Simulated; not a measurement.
**Run report: TiAl, single-point calculation**

System: TiAl (Pm-3m, 6 atoms in the cell).
Method: DFT PBE, scalar-relativistic, plane waves, PAW, no spin polarisation.

The structure derives from an entry of the Crystallography Open Database. It belongs to a series of runs on one base structure; here: bulk in the cell of the (1 1 1) plane.

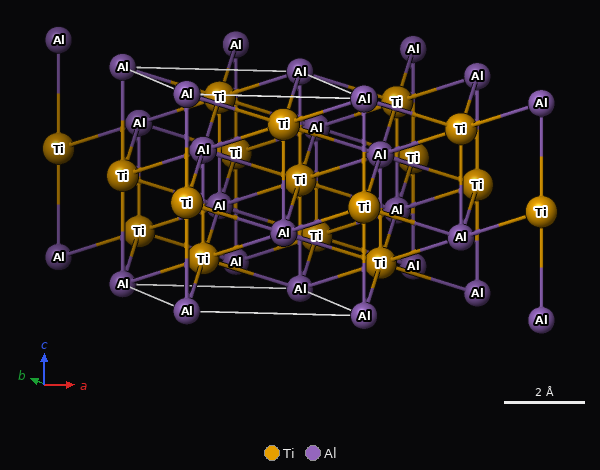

Fig. 1: The structure as given in the input (ball-and-stick view of the cell of the calculation, repeated 2 × 2 × 1, seen slightly off an axis). Near neighbours in the crystal (not all of them lie inside the picture): Ti has 8 Al at 2.76 Å; Al has 8 Ti at 2.76 Å.

The input
```yaml
crystal:
  lattice:
    - [4.5061138822, 0.0, 0.0]
    - [-2.2530569411, 3.9024090943, 0.0]
    - [0.0, 0.0, 5.5188398671]
  atoms:
    - { symbol: Ti, position: [0.3333333333, 0.6666666667, 0.1666666667] }
    - { symbol: Ti, position: [1.0, 1.0, 0.5] }
    - { symbol: Ti, position: [0.6666666667, 0.3333333333, 0.8333333333] }
    - { symbol: Al, position: [0.0, 0.0, 0.0] }
    - { symbol: Al, position: [0.6666666667, 0.3333333333, 0.3333333333] }
    - { symbol: Al, position: [0.3333333333, 0.6666666667, 0.6666666667] }
basis:
  ecutwfc: 420
kpoints:
  mp_grid: { grid: [12, 12, 6] }
hamiltonian:
  xc: pbe
scf:
  occupations: { method: gaussian, width: 0.1 }
output:
  forces: true
  stress: true
  eigenvalues: true
```

Launched with:
```bash
dft run input.yaml --threads 2 --pin off --max-ram 5120MiB --backend cpu --events-out ev --progress --plain --runs-dir out
```

What the program printed
```
Engine: dft, x86_64-unknown-linux-gnu
Pseudopotentials: kind: paw
Pseudopotential: Ti, paw, valence charge 12, recommended cutoff 420 eV (normal), Ti.paw
Pseudopotential: Al, paw, valence charge 3, recommended cutoff 420 eV (normal), Al.paw
Functional definition: PBE
  parameter kappa = 0.804
  parameter beta = 0.06672455060314922
  exchange = pbe_x(kappa = kappa, mu = beta*pi^2/3)
  correlation = pbe_c(beta = beta)
Crystal: 6 atoms, lattice volume = 97.047 Å³
Basis set: ecut = 420 eV, 1873 PW (Γ), exchange–correlation on 64×64×80 points (8 copies of the dense FFT grid, shifted against one another)
Bands: 29, of which v1, the nominal top of the filled ones, is band 23 counted from 1 (22 counted from 0)
Symmetry: 36 space group operations
Space group: Pm-3m (ITA 221), of the structure as read, at distance tolerance 4.6e-5 Å
k-points: 100 of 864
Non-local potential: Ti, projectors of the file, l = 0: 3, l = 1: 2, l = 2: 3, l = 3: 1
Non-local potential: Al, projectors of the file, l = 0: 2, l = 1: 2, l = 2: 1
PAW form: soft (Blöchl's): semilocal exchange-correlation on the pseudo side does not see the compensation charge
PAW one-centre angular grid: Ti, 590 points (default); XC on 64 Gauss nodes
PAW one-centre angular grid: Al, 110 points (default); XC on 64 Gauss nodes
Initial density: superposition of atomic densities (neutral atoms: chi_scale 0, normalization atom), corrected by the library's trained network
Initial wavefunctions: pseudopotential atomic-orbital guess
Functional: x = pbe(κ = 0.804, μ = 0.2195149727645171), c = pbe(β = 0.06672455060314922)
SCF iter   1: F=—  HF=-9113.126433 eV  |F-HF|=—  |Δ(HF+E_count)|=         —  Δρ=7.31e-3  dr2=6.91e-2  ethr=1.77e-3  ⟨swp⟩=5.6  Hψ=12421  notcnv=0
preconditioner: auto → Kerker (q_TF=auto, 2.400 Å⁻¹)  [metal: Δε(μ)=0.010 eV  Ē_g=3.753 eV  σ=0.100 eV  W_gap=0.06  n_scr=22 (ndim 8)  ℏωp=17.3 eV  f_vac=0.000  D(μ)=7.83/eV (n_scr^D=96)]
SCF iter   2: F=—  HF=-9113.113061 eV  |F-HF|=—  |Δ(HF+E_count)|=   1.34e-2  Δρ=2.60e-3  dr2=7.21e-3  ethr=1.54e-4  ⟨swp⟩=2.0  Hψ=4689  notcnv=0  defer=60
SCF iter   3: F=—  HF=-9113.111635 eV  |F-HF|=—  |Δ(HF+E_count)|=   1.43e-3  Δρ=1.00e-3  dr2=1.15e-3  ethr=1.60e-5  ⟨swp⟩=2.0  Hψ=3488  notcnv=0  defer=60
SCF iter   4: F=—  HF=-9113.111348 eV  |F-HF|=—  |Δ(HF+E_count)|=   2.87e-4  Δρ=2.20e-4  dr2=4.60e-5  ethr=2.55e-6  ⟨swp⟩=2.0  Hψ=3897  notcnv=0  defer=60
SCF iter   5: F=—  HF=-9113.111320 eV  |F-HF|=—  |Δ(HF+E_count)|=   2.82e-5  Δρ=4.11e-5  dr2=1.59e-6  ethr=1.02e-7  ⟨swp⟩=2.0  Hψ=4012  notcnv=0  defer=60
SCF iter   6: F=-9113.111319 eV  HF=-9113.111319 eV  |F-HF|=3.93e-9  |Δ(HF+E_count)|=   2.39e-7  Δρ=6.24e-6  dr2=2.34e-8  ethr=2.22e-10  ⟨swp⟩=5.4  Hψ=11800  notcnv=0
SCF 1 converged in 6 iterations: F = -9113.111319 eV  dr2 = 2.34e-8
  greatest PAW one-centre occupation: 0.999 electrons in one spin orbital (limit 2), on the Ti atom at site 2 (counted from 0), in its partial waves of l = 0
SCF converged after 6 iterations
Free energy (F): -9113.111319 eV
Harris-Foulkes:  -9113.111319 eV  (|F-HF|=3.93e-9)
Internal energy: -9113.071948 eV  (E = F + TS)
E sigma→0 (E₀):  -9113.091634 eV
Entropy (-TS):   -0.039371 eV (-6.562 meV/atom)
Fermi energy:    11.372296 eV
--- Per-component energies (eV) ---
  E_band       = -491.302906
  E_kinetic    = 888.929581
  E_local      = -3074.314008  (includes V_loc(G=0)·N_el)
  E_nonlocal   = 57.815175
  E_hartree    = 1308.396621
  E_xc         = -413.049245
  E_vxc        = -454.593020  (∫ρ·V_xc dr)
  E_paw        = -4546.701836  (= ΣΔE_a)
  E_vpaw       = -525.935447  (= ΣTr[D̂ρ^β])
  E_aug_tail   = 0.000369  (compensation charges beyond the density's cutoff)
  E_ewald      = -3334.148604
  E_smearing   = -0.039371  (= −TS)
  E_closure    = -0.000000  (closes the sum)
  Σ components = -9113.111319   (vs F -9113.111319, Δ=0.00e0)
--- Forces (eV/Å), atoms counted from 1 ---
  atom   1  Ti     0.00000000     0.00000000     0.00000000
  atom   2  Ti    -0.00000000    -0.00000000     0.00000000
  atom   3  Ti     0.00000000     0.00000000    -0.00000000
  atom   4  Al     0.00000000     0.00000000     0.00000000
  atom   5  Al     0.00000000    -0.00000000    -0.00000000
  atom   6  Al     0.00000000     0.00000000     0.00000000
  max |Σ_I F_I| component: 6.17e-25 eV/Å
--- Stress (GPa, compression-positive) ---
        0.014575       0.000000      -0.000000
        0.000000       0.014575       0.000000
        0.000000      -0.000000      -0.022116
  P = ⅓ Tr σ = 0.0023 GPa (0.023 kbar)
--- Band table (eV; the first three rows and the last of 100) ---
  k-point 0: bands = ["-45.5192", "-45.4876", "-45.4876", "-21.8268", "-21.8268", "-21.8227", "-21.8227", "-21.8227", "-21.8227", "-21.7292", "-21.7292", "-21.7292", "2.1194", "6.2826", "6.2826", "9.0154", "9.0154", "9.0154", "9.0154", "9.9365", "9.9365", "11.5636", "11.5636", "12.2116", "12.2116", "12.2116", "12.2116", "13.1573", "13.1574"]
  k-point 1: bands = ["-45.5179", "-45.4943", "-45.4821", "-21.8406", "-21.8385", "-21.8385", "-21.8088", "-21.8030", "-21.8030", "-21.7340", "-21.7331", "-21.7331", "2.2660", "5.2695", "7.2069", "8.6359", "8.6359", "9.4333", "9.4333", "9.9358", "9.9358", "11.1719", "11.9133", "11.9133", "12.4235", "12.7389", "12.7389", "12.8937", "13.0313"]
  k-point 2: bands = ["-45.5141", "-45.5016", "-45.4785", "-21.8493", "-21.8487", "-21.8487", "-21.7879", "-21.7816", "-21.7816", "-21.7473", "-21.7443", "-21.7443", "2.6963", "4.2661", "7.9566", "8.3815", "8.3815", "9.7526", "9.7526", "9.9304", "9.9304", "11.2438", "11.9303", "11.9303", "12.2942", "12.4234", "12.6890", "12.6890", "13.4218"]
  k-point 99: bands = ["-45.4979", "-45.4979", "-45.4979", "-21.8844", "-21.8844", "-21.8844", "-21.7516", "-21.7516", "-21.7516", "-21.7491", "-21.7491", "-21.7491", "5.7482", "5.7482", "5.7482", "7.0605", "7.0605", "7.0605", "10.4026", "10.4026", "10.4026", "11.1489", "11.1489", "11.1489", "11.9423", "11.9423", "11.9423", "12.4970", "12.4970"]
```

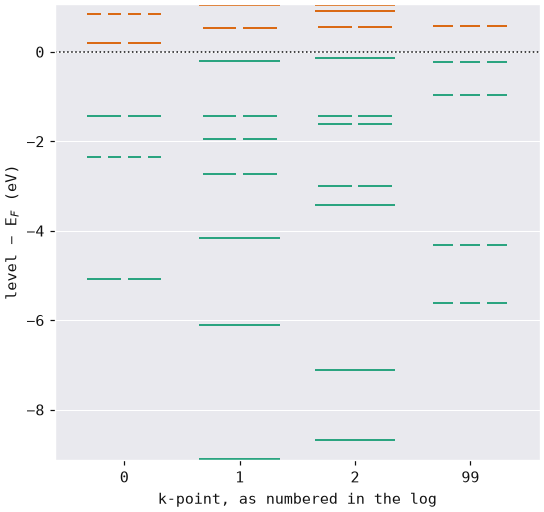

Fig. 2: Kohn–Sham levels near the Fermi level (dotted) at the few k-points that the log prints; levels within 0.02 eV of each other stand side by side. The system is metallic on the full mesh.

Summary

| quantity | value |
| --- | --- |
| outcome | converged |
| space group (tolerance 0.01 Å) | Pm-3m (221) |
| electrons treated | 45 |
| free energy | −9113.1113 eV |
| Fermi energy | 11.372 eV |
| gap on the k-point mesh | none (metallic) |
| pressure | 0.00 GPa |
| largest force (length of the vector) | under 0.001 eV/Å |
| hardware | 2 threads of Intel Xeon (Sapphire Rapids), 32 GiB of memory available, shared host |
| wall time | 4.8 s (CPU time 9.4 s) |
| peak memory | 0.56 GiB |
